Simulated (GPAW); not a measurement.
# Te: electron bands

Tellurium (Te) in the trigonal space group P3₁21; a = 4.454 Å and c = 5.924 Å. The bands below were computed with PBE in GPAW (a plane-wave cutoff of 450 eV). Dots are the computed points. Zero is the top of the valence band.

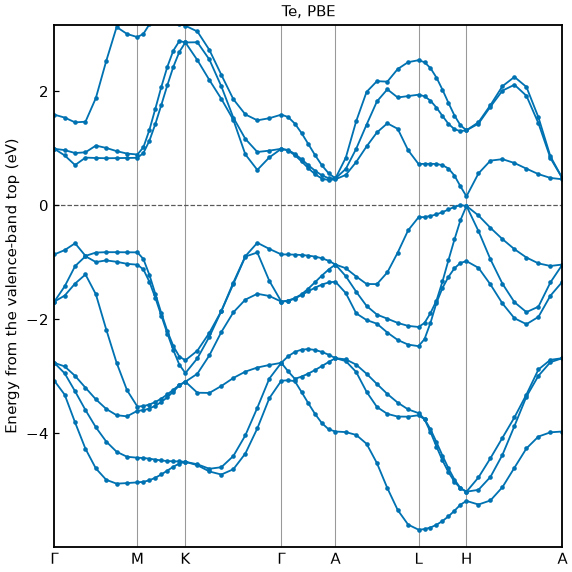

## Exercises

1. Where on the path is the highest filled state?
2. Where is the bottom of the conduction band?
3. Is the gap on this path direct, and how large is it?

## Answers

1. Between H and L (about 12 % of the way from H).
2. At H.
3. Indirect, 0.15 eV; the smallest vertical gap is 0.17 eV.

Spin–orbit coupling is left out; with Te in the crystal it would split and shift some of these bands, gaps included.

Measured cost of this study's runs, whether or not they are used above (GPAW, PBE, Te, 3 atoms, cutoff 450 eV), all on 4 MPI ranks of Intel Xeon Platinum 8559C (Emerald Rapids), shared host:

| run | k-mesh | wall time |
| --- | --- | --- |
| SCF | 6×6×4 | 7.7 s |
| bands | – | 10 s |

Each time is that of one step. Some steps read the files of earlier runs, which need not all be listed here.
